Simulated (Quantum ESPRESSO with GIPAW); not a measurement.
# BaYF₅: ⁸⁹Y shift tensor and powder pattern

BaYF₅, tetragonal, space group P4/mmm (No. 123). GIPAW with PBE, as programmed for Quantum ESPRESSO, gave the shielding tensors, after the atoms had been relaxed in the given cell. The plot shows what the Y site would give in a powder that doesn't spin, from the shielding tensor alone; couplings to other nuclei are left out, and 2.0 ppm of broadening is added. No reference line is used, so all values count from the isotropic shift.

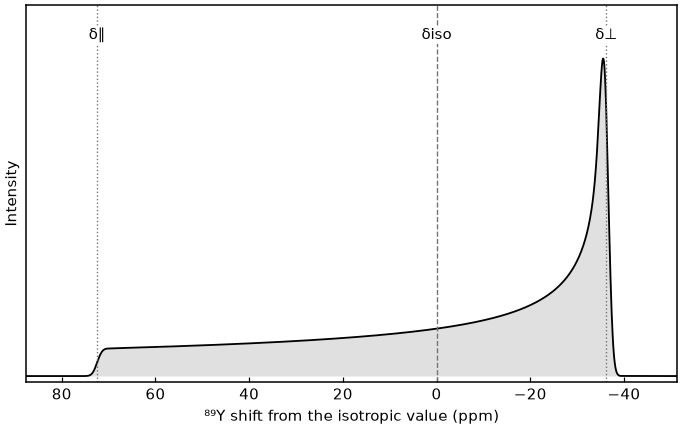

Each Y atom has eight F at 2.32 Å. Two of the three principal shifts coincide, so the pattern has one high edge at δ⊥ = −36.2 ppm, where the field lies across the unique axis, and runs out at δ∥ = 72.4 ppm, where it lies along it. Far more crystallites have the axis across the field than along it, which is why the edge at δ⊥ is the high one. The span is 108.6 ppm. Fast spinning at the magic angle would gather all this into one line at zero, the mean of the three. Whether BaYF₅ takes this structure at room conditions isn't tested here.

Values given without a source come from calculations.

Wall times in the study that this comes from, which may hold more runs than are used here (PBE, BaYF5, 7 atoms, k-mesh 4×4×2, cutoff 55 Ry), all on 4 MPI ranks of Arm Neoverse V1, shared host:

| program | run | wall time |
| --- | --- | --- |
| Quantum ESPRESSO's pw.x | SCF | 17 s |
| Quantum ESPRESSO's gipaw.x | NMR shieldings | 65 s |

Each time is that of one step. Some steps read the files of earlier runs, which need not all be listed here.

[This study's Quantum ESPRESSO runs used a patched development version (8.0dev).]
